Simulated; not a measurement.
# FH₃MgOSi: one molecule under many settings, part 2 of 2

Gaussian basis; the settings change from run to run. The steps go on from the part before.

### Step 7. wB97/def2-TZVPP

This run has multiplicity 3, coordinates scaled by 1.25.

Input file in.yaml:

```yaml
crystal:
  periodic: [false, false, false]
  atoms:
    - {symbol: F, position_ang: [-1.343201, -4.418761, 1.668814]}
    - {symbol: Mg, position_ang: [-0.740024, -2.456837, 0.922240]}
    - {symbol: O, position_ang: [-0.124751, -0.455262, 0.160522]}
    - {symbol: Si, position_ang: [0.431814, 1.357611, -0.529418]}
    - {symbol: H, position_ang: [-0.896630, 2.106901, -1.602449]}
    - {symbol: H, position_ang: [0.761749, 2.540304, 0.874139]}
    - {symbol: H, position_ang: [1.987667, 1.241044, -1.550847]}
basis:
  gaussian: {orbitals: def2-TZVPP}
magnetization: {spin_polarized: true, initial_magnetization: 2}
hamiltonian: {xc: {name: wB97}}
output: {forces: true}
```

The run is started by

```bash
dft run in.yaml --threads 2 --pin off --events-out ev --progress --plain --max-ram 32768MiB --backend cpu
```

What it wrote (excerpt; [...] marks lines left out):

```text
Functional definition: wB97
  name "wB97"
  cite "Chai & Head-Gordon, J. Chem. Phys. 128, 084106 (2008) doi:10.1063/1.2834918"
  cite "Becke, J. Chem. Phys. 107, 8554 (1997) doi:10.1063/1.475007"
[...]
  # The coefficients of nought are those of the uniform gas.
[...]
      + integral(e_c_pw_opposite_spin*poly(b97_u_opposite, 1, cos1, cos2, cos3, cos4))
1060 factors; their error is unknown
360 factors; integrals over basis functions are off by at most 3.6e-5 eV
[...]
mean field -18130.72729968 eV, -666.2919388150 hartree, gradient 1.5e-10 eV, S^2 2.008400; 8 other end points of the search recorded, 0 dependent functions left out
[...]
reference -18130.72729297 eV, -666.2919385683 hartree; 24, 22 occupied and 154, 156 virtual orbitals, 1060 factors
Total energy: -18130.72729297 eV, -666.2919385683 hartree
Atom 0 at    -1.343201    -4.418761     1.668814 Å, force     0.804393     2.617549    -0.996232 eV/Å
Atom 1 at    -0.740024    -2.456837     0.922240 Å, force    -0.729921    -2.369487     0.900927 eV/Å
Atom 2 at    -0.124751    -0.455262     0.160522 Å, force     0.535365     1.979629    -0.789805 eV/Å
Atom 3 at     0.431814     1.357611    -0.529418 Å, force     0.602443     1.521605    -0.510948 eV/Å
Atom 4 at    -0.896630     2.106901    -1.602449 Å, force     2.280755    -1.550014     1.983483 eV/Å
Atom 5 at     0.761749     2.540304     0.874139 Å, force    -0.643035    -2.269198    -2.476482 eV/Å
Atom 6 at     1.987667     1.241044    -1.550847 Å, force    -2.850001     0.069917     1.889056 eV/Å
Dipole moment:     0.408798     1.384133    -0.535079 e Å
```

Wall time 7.6 min (2 threads, shared host); peak memory 0.63 GiB.

Largest force 3.420 eV/Å, dipole 7.39 D, ⟨S²⟩ 2.008.

### Step 8. RPBE/def2-mTZVP

Input file in.yaml:

```yaml
crystal:
  periodic: [false, false, false]
  atoms:
    - {symbol: F, position_ang: [-1.074561, -3.535009, 1.335051]}
    - {symbol: Mg, position_ang: [-0.592019, -1.965470, 0.737792]}
    - {symbol: O, position_ang: [-0.099801, -0.364210, 0.128417]}
    - {symbol: Si, position_ang: [0.345452, 1.086089, -0.423534]}
    - {symbol: H, position_ang: [-0.717304, 1.685521, -1.281960]}
    - {symbol: H, position_ang: [0.609399, 2.032243, 0.699311]}
    - {symbol: H, position_ang: [1.590134, 0.992835, -1.240678]}
basis:
  gaussian: {orbitals: def2-mTZVP}
hamiltonian: {xc: {name: RPBE}}
```

The command is unchanged.

What it wrote:

```text
Functional definition: RPBE
  name "RPBE"
  cite "Hammer, Hansen & Nørskov, Phys. Rev. B 59, 7413 (1999) doi:10.1103/PhysRevB.59.7413"
  cite "Perdew, Burke & Ernzerhof, Phys. Rev. Lett. 77, 3865 (1996) doi:10.1103/PhysRevLett.77.3865"
  parameter kappa = 0.804
  parameter beta = 0.06672455060314922
  exchange = rpbe_x(kappa = kappa, mu = beta*pi^2/3)
  correlation = pbe_c(beta = beta)
826 factors; their error is unknown
mean field evaluation 1: about -18126.5847 eV, gradient 8.6e1 eV
mean field evaluation 2: about -18036.0187 eV, gradient 2.2e2 eV
mean field evaluation 4: about -18138.3460 eV, gradient 1.1e1 eV
mean field evaluation 8: about -18138.5873 eV, gradient 1.0e-1 eV
mean field -18138.56603942 eV, -666.5800071869 hartree, gradient 8.3e-5 eV, S^2 0.000000; 0 other end points of the search recorded, 0 dependent functions left out
reference -18138.56608293 eV, -666.5800087862 hartree; 23, 23 occupied and 65, 65 virtual orbitals, 826 factors
Total energy: -18138.56608293 eV, -666.5800087862 hartree
```

Run time: 1.1 s. Hardware: 2 threads, shared host.

### Step 9. revPBE0/def2-TZVP

Options: charge -1, multiplicity 2, atoms shaken by 0.08 Å, high accuracy.

Input file in.yaml:

```yaml
crystal:
  periodic: [false, false, false]
  atoms:
    - {symbol: F, position_ang: [-1.014243, -3.447700, 1.365953]}
    - {symbol: Mg, position_ang: [-0.468475, -1.951421, 0.692338]}
    - {symbol: O, position_ang: [-0.056040, -0.296931, 0.006438]}
    - {symbol: Si, position_ang: [0.325966, 1.144599, -0.414115]}
    - {symbol: H, position_ang: [-0.704991, 1.789836, -1.250130]}
    - {symbol: H, position_ang: [0.566337, 2.111626, 0.575725]}
    - {symbol: H, position_ang: [1.482925, 0.922856, -1.009111]}
basis:
  gaussian: {orbitals: def2-TZVP}
total_charge: -1
magnetization: {spin_polarized: true, initial_magnetization: 1}
hamiltonian: {xc: {name: revPBE0}}
accuracy: high
output: {forces: true}
```

Launched as before.

What it wrote (excerpt; [...] marks lines left out):

```text
Functional definition: revPBE0
  name "revPBE0"
  cite "Zhang & Yang, Phys. Rev. Lett. 80, 890 (1998) doi:10.1103/PhysRevLett.80.890"
  cite "Adamo & Barone, J. Chem. Phys. 110, 6158 (1999) doi:10.1063/1.478522"
  cite "Perdew, Burke & Ernzerhof, Phys. Rev. Lett. 77, 3865 (1996) doi:10.1103/PhysRevLett.77.3865"
[...]
2565 factors; integrals over basis functions are off by at most 1.6e-8 eV
[...]
mean field -18135.70876672 eV, -666.4750043521 hartree, gradient 5.2e-8 eV, S^2 0.751233; 0 other end points of the search recorded, 0 dependent functions left out
[...]
reference -18135.70877094 eV, -666.4750045070 hartree; 24, 23 occupied and 125, 126 virtual orbitals, 2565 factors
Total energy: -18135.70877094 eV, -666.4750045070 hartree
Atom 0 at    -1.014243    -3.447700     1.365953 Å, force    -0.636879    -1.341790     0.647315 eV/Å
Atom 1 at    -0.468475    -1.951421     0.692338 Å, force     0.618245     0.793720    -0.456035 eV/Å
Atom 2 at    -0.056040    -0.296931     0.006438 Å, force    -1.196468    -1.613704     0.984850 eV/Å
Atom 3 at     0.325966     1.144599    -0.414115 Å, force    -2.913560     0.209888     0.312654 eV/Å
Atom 4 at    -0.704991     1.789836    -1.250130 Å, force    -0.235253     0.354449    -0.557294 eV/Å
Atom 5 at     0.566337     2.111626     0.575725 Å, force     0.287595     1.428229     1.649859 eV/Å
Atom 6 at     1.482925     0.922856    -1.009111 Å, force     4.076320     0.169208    -2.581349 eV/Å
Dipole moment:     0.090146     0.833087    -0.261417 e Å
```

It took 19 s on 2 threads, shared host; peak memory 0.82 GiB.

Largest force 4.828 eV/Å, ⟨S²⟩ 0.751.

### Step 10. LC-wPBE/def2-SVP

This run has high accuracy, the search for lower states set to off.

Input file in.yaml:

```yaml
crystal:
  periodic: [false, false, false]
  atoms:
    - {symbol: F, position_ang: [-1.074561, -3.535009, 1.335051]}
    - {symbol: Mg, position_ang: [-0.592019, -1.965470, 0.737792]}
    - {symbol: O, position_ang: [-0.099801, -0.364210, 0.128417]}
    - {symbol: Si, position_ang: [0.345452, 1.086089, -0.423534]}
    - {symbol: H, position_ang: [-0.717304, 1.685521, -1.281960]}
    - {symbol: H, position_ang: [0.609399, 2.032243, 0.699311]}
    - {symbol: H, position_ang: [1.590134, 0.992835, -1.240678]}
basis:
  gaussian: {orbitals: def2-SVP}
hamiltonian: {xc: {name: LC-wPBE}}
accuracy: high
scf: {lower_state_search: off}
output: {forces: true}
```

The command is unchanged.

What it wrote (excerpt; [...] marks lines left out):

```text
Functional definition: LC-wPBE
  name "LC-wPBE"
  cite "Vydrov & Scuseria, J. Chem. Phys. 125, 234109 (2006) doi:10.1063/1.2409292"
  cite "Heyd & Scuseria, J. Chem. Phys. 120, 7274 (2004) doi:10.1063/1.1668634"
  cite "Ernzerhof & Perdew, J. Chem. Phys. 109, 3313 (1998) doi:10.1063/1.476928"
  cite "Perdew, Burke & Ernzerhof, Phys. Rev. Lett. 77, 3865 (1996) doi:10.1103/PhysRevLett.77.3865"
  parent pbe
[...]
1597 factors; integrals over basis functions are off by at most 6.8e-8 eV
521 factors; integrals over basis functions are off by at most 2.1e-9 eV
[...]
mean field -18123.50956050 eV, -666.0266917925 hartree, gradient 6.5e-8 eV, S^2 0.000000; 0 other end points of the search recorded, 0 dependent functions left out
[...]
reference -18123.50956050 eV, -666.0266917925 hartree; 23, 23 occupied and 56, 56 virtual orbitals, 1597 factors
Total energy: -18123.50956050 eV, -666.0266917925 hartree
Atom 0 at    -1.074561    -3.535009     1.335051 Å, force    -0.072374    -0.235478     0.089623 eV/Å
Atom 1 at    -0.592019    -1.965470     0.737792 Å, force     0.035183     0.114287    -0.043517 eV/Å
Atom 2 at    -0.099801    -0.364210     0.128417 Å, force    -0.206056    -0.670830     0.255318 eV/Å
Atom 3 at     0.345452     1.086089    -0.423534 Å, force     0.207807     0.676528    -0.257479 eV/Å
Atom 4 at    -0.717304     1.685521    -1.281960 Å, force    -0.032232     0.042694    -0.039162 eV/Å
Atom 5 at     0.609399     2.032243     0.699311 Å, force     0.015996     0.055309     0.032896 eV/Å
Atom 6 at     1.590134     0.992835    -1.240678 Å, force     0.051676     0.017490    -0.037679 eV/Å
Dipole moment:     0.011034     0.035686    -0.013549 e Å
Checks for a lower state left out: stability, starts, cluster_reference, orbital_swaps, neighbouring_geometries, increment
```

Run time: 4.1 s. Hardware: 2 threads, shared host.

Largest force 0.753 eV/Å, dipole 0.19 D.

### Step 11. The runs in one table

```
            level  charge  multiplicity               geometry  functions  energy (eV)     time
 B2PLYP/def2-SVPD       0             3                relaxed        115   -18115.303  4.3 min
   revPBE/cc-pVTZ       1             2  relaxed, point charge        170   -18121.982     54 s
 B97M-V/def2-SVPD       0             1                 shaken        115   -18124.201     11 s
       HF/cc-pVTZ       0             1                 shaken        170   -18090.494      7 s
  SPW92/def2-TZVP       0             1                relaxed        149   -18051.349     12 s
  wB97/def2-TZVPP       0             3                 scaled        178   -18130.727  7.6 min
  RPBE/def2-mTZVP       0             1                relaxed         88   -18138.566    1.1 s
revPBE0/def2-TZVP      -1             2                 shaken        149   -18135.709     19 s
 LC-wPBE/def2-SVP       0             1                relaxed         79   -18123.510    4.1 s
```

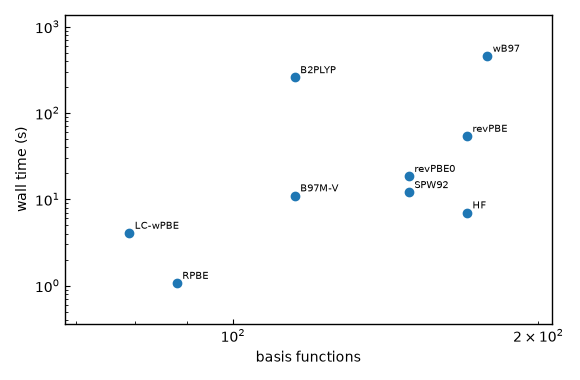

Wall time against the number of basis functions (shared host).

### Step 12. Results

What follows sums up all 2 parts.

| quantity | value |
| --- | --- |
| runs | 9 |
| quickest | RPBE/def2-mTZVP, 1.1 s |
| slowest | wB97/def2-TZVPP, 7.6 min |
| spread of total energies, same state and geometry | 87.2 eV |
| dipole, same state and geometry | 0.17 to 0.19 D |

In words: Run time spans a factor of 428, from RPBE/def2-mTZVP to wB97/def2-TZVPP. The jobs differ in tasks and options as well as level. The totals spread over 87 eV; they can't be compared across methods or bases. At the PBE0-D4/def2-TZVP geometry and in the same state, runs without warnings or point charges leave forces up to 0.75 eV/Å (LC-wPBE/def2-SVP), against 7.9 eV/Å where the atoms were moved.
